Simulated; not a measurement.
# GaN: what the settings do to the optical spectrum, part 2 of 2

How far do the settings move the optical read-outs of GaN? The cell comes from an older database entry, whose edges can differ from later determinations, mostly by under a per cent.

DFT, PBE, plane-wave PAW, default files, scalar-relativistic, independent-particle optical response without local fields.

So far. Step 5 (Functional r2SCAN): ε∞ goes from 5.92 to 5.35, the least direct gap goes from 1.96 to 2.38 eV, the onset goes from 1.98 to 2.40 eV and the main peak goes from 7.87 to 8.44 eV, at 1.3 times the base run's time. Step 6 (Functional LDA): ε∞ goes from 5.92 to 6.03, the least direct gap goes from 1.96 to 1.97 eV, the onset goes from 1.98 to 1.99 eV and the main peak goes from 7.87 to 7.74 eV, at about the same cost.

The database entry behind the starting cell differs from later determinations by our own check (about 0.3 % short, ideal inner coordinate), so it need not match the best structure at ambient conditions.

In doubt: masses and optical values from hybrid runs of this build are listed as unsure, which bears on optical spectra.

**7. Functional PBEsol**

Against step 2, at the same geometry, the functional changes.

This step: DFT, PBEsol, plane-wave PAW, default files, scalar-relativistic, independent-particle optical response without local fields.

input.yaml

```yaml
crystal:
  lattice:
    - [3.18, 0.0, 0.0]
    - [-1.59, 2.753960784, 0.0]
    - [0.0, 0.0, 5.166]
  atoms:
    - { symbol: Ga, position: [0.6666666667, 0.3333333333, 0.5] }
    - { symbol: Ga, position: [0.3333333333, 0.6666666667, 0.0] }
    - { symbol: "N", position: [0.6666666667, 0.3333333333, 0.875] }
    - { symbol: "N", position: [0.3333333333, 0.6666666667, 0.375] }
kpoints:
  mp_grid: { grid: [8, 8, 5] }
scf:
  occupations: { method: fixed }
hamiltonian:
  xc: pbesol
  pseudopotentials: { kind: paw }
output:
  optics:
    e_range: [0, 20]
    de: 0.05
    sigma: 0.1
    nscf_kmesh: { grid: [12, 12, 6] }
    bands: { spectra_wanted_up_to: 20 }
```

On the command line:

```sh
dft run input.yaml --threads 4 --pin off --max-ram 8192MiB --backend cpu --events-out ev --progress --plain --runs-dir out
```

Numbers of over 12 decimals in the logs are rounded to 6 here.

The program printed:

```text
[...]
Crystal: 4 atoms, lattice volume = 45.242 Å³
Basis set: ecut = 420 eV, 881 PW (Γ)
Bands: 22, of which v1, the nominal top of the filled ones, is band 18 counted from 1 (17 counted from 0)
[...]
k-points: 30 of 320 (time reversal used)
[...]
SCF 1 converged in 9 iterations: F = -8245.691274 eV  dr2 = 2.67e-12
[...]
SCF converged after 9 iterations
Free energy (F): -8245.691274 eV
[...]
Fermi energy:    9.711730 eV
[...]
(head of the table of spectra)
# eps_inf(xx yy zz) = 6.010504 6.010504 6.127778
# eps_inf_bands = all
# eps_inf_summed_bands(xx yy zz) = 5.914832 5.914832 6.032550
# eps_inf_completed(xx yy zz) = 6.010504 6.010504 6.127778
# k_sum = mesh_cells
# eps2_relative_error = 0.0004
# eps_inf_relative_error = 0.0037
# f_sum_n_eff(xx yy zz) = 16.024398 16.024398 16.046715 of n_electrons = 36.000000
# f_sum_n_eff_momentum_only(xx yy zz) = 14.788377 14.788377 14.761008
# n_bands = 44
# n_bands_set_by = photon_energy
# valid_up_to_ev = 32.178810
# evaluated_top_ev = 51.950000
# all_electron_strengths = true
# band_completion = completed
# lanczos_steps = 7
# wanted_up_to_ev = 20.000000
# change_inside_cells = 0.0007 (estimated)
```

Run time: 35 s. Hardware: 4 threads of Arm Neoverse V2, shared host; peak memory 0.96 GiB; 2.3 min of CPU time.

Read-outs, printed or worked out from the files:

* electronic dielectric constant ε∞, mean over x, y and z (by symmetry where fewer were run): 6.050
* absorption onset, first axis (α over 10⁴ cm⁻¹, or the direct gap if that lies higher): 1.929 eV
* main peak of Im epsilon, first axis: 7.758 eV
* photocurrent from vertical transitions in a film 500 nm thick on a perfect mirror (two passes), AM1.5G, no front reflection, all carriers collected: 15.82 mA/cm²
* least direct gap on the mesh: 1.907 eV
* spectra valid up to: 32.18 eV
* electrons in the f-sum: 16.02

The Im ε, E ∥ x or y has structure finer than the step of the table below, so its rows give means over 1 eV, whole bins alone (the curve runs from 0 to 20 eV). Peaks (eV: height): base run 6.6: 8.33, 7.8: 9.03, 9.1: 7.44, 11.0: 7.56; functional PBEsol 5.6: 6.76, 6.5: 8.68, 7.8: 9.25, 8.9: 7.36, 10.9: 7.64.

The runs together, line E ∥ x or y. The Im ε, E ∥ x or y by photon energy; means over each step:

| photon energy (eV) | base run | functional PBEsol |
| --- | --- | --- |
| 1 | 0 | 0 |
| 2 | 0.425 | 0.497 |
| 3 | 1.27 | 1.31 |
| 4 | 1.53 | 1.57 |
| 5 | 2.46 | 2.78 |
| 6 | 6.14 | 6.55 |
| 7 | 6.85 | 6.96 |
| 8 | 7.67 | 7.72 |
| 9 | 6.16 | 6.28 |
| 10 | 5.10 | 5.04 |
| 11 | 6.53 | 6.81 |
| 12 | 5.14 | 4.85 |
| 13 | 2.38 | 2.31 |
| 14 | 1.81 | 1.78 |
| 15 | 1.23 | 1.19 |
| 16 | 0.854 | 0.828 |
| 17 | 0.821 | 0.814 |
| 18 | 0.702 | 0.704 |
| 19 | 0.631 | 0.621 |

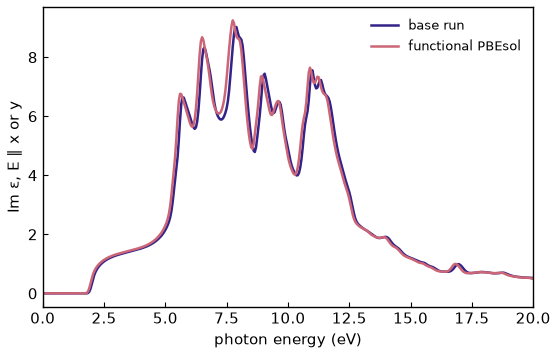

Im ε, E ∥ x or y, plotted against photon energy.

ε∞ goes from 5.92 to 6.05, the least direct gap goes from 1.96 to 1.91 eV, the onset goes from 1.98 to 1.93 eV and the main peak goes from 7.87 to 7.76 eV, at about the same cost.

**8. Cost and result**

Times are for 4 threads of Arm Neoverse V2, shared host. Results by setting:

| no. | run | electronic dielectric constant ε∞, mean over x, y and z (by symmetry where fewer were run) | least direct gap on the mesh (eV) | time | memory (GiB) |
| --- | --- | --- | --- | --- | --- |
| 1 | spectrum | 5.919 | 1.964 | 35 s | 0.97 |
| 2 | base functional on a coarse mesh, 8×8×5 (k not converged) | 5.896 | 1.963 | 1.9 s | 0.31 |
| 3 | hybrid HSE06 (k not converged) | 4.588 | 3.234 | 15 min | 1.0 |
| 4 | functional r2SCAN | 5.347 | 2.383 | 45 s | 1.1 |
| 5 | functional LDA | 6.026 | 1.973 | 35 s | 0.96 |
| 6 | functional PBEsol | 6.050 | 1.907 | 35 s | 0.96 |

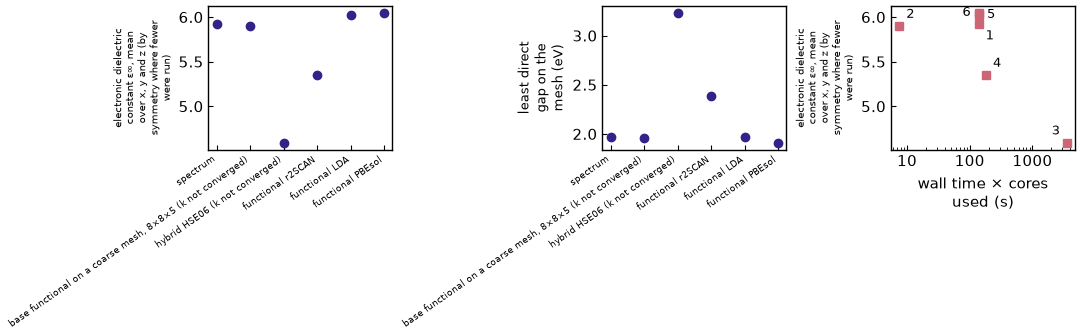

The series as plots; the last panel sets the first result against cost, with the runs numbered as in the table.

**9. What came out**

| Quantity | Value |
| --- | --- |
| electronic dielectric constant ε∞, mean over x, y and z (by symmetry where fewer were run) (independent particles) | 5.92 |
| absorption onset, first axis (α over 10⁴ cm⁻¹, or the direct gap if that lies higher) | 1.98 eV |
| main peak of Im epsilon, first axis | 7.87 eV |
| photocurrent from vertical transitions in a film 500 nm thick on a perfect mirror (two passes), AM1.5G, no front reflection, all carriers collected | 14.5 mA/cm² |

ε∞ moves most in “hybrid HSE06, against base functional on a coarse mesh, 8×8×5” (-22 %), “functional r2SCAN” (-10 %) and “functional PBEsol” (+2 %). The absorption coefficient passes 10⁴ cm⁻¹ at 1.98 eV, inside the visible range. Across the runs of step 8 the electronic dielectric constant ε∞, mean over x, y and z (by symmetry where fewer were run) runs from 4.59 (hybrid HSE06 (k not converged)) to 6.05 (functional PBEsol), while the wall time spans a factor of 467. Excitons and phonon-assisted transitions are missing, and so are local fields; PBE gaps are as a rule too small, which pulls the onset down and ε∞ up. In the base run ε includes the program's bounded estimate of what the bands above those summed add.

[Logs are printed without paths, hosts, clocks, repeated set-up lines and the standing remarks that a program may print on its own settings, such as how far it seeks lower states.]

[Hosts, paths, dates, database ids (printed as entryN), source tags and the programs' standing remarks are cut or masked in the printed files.]
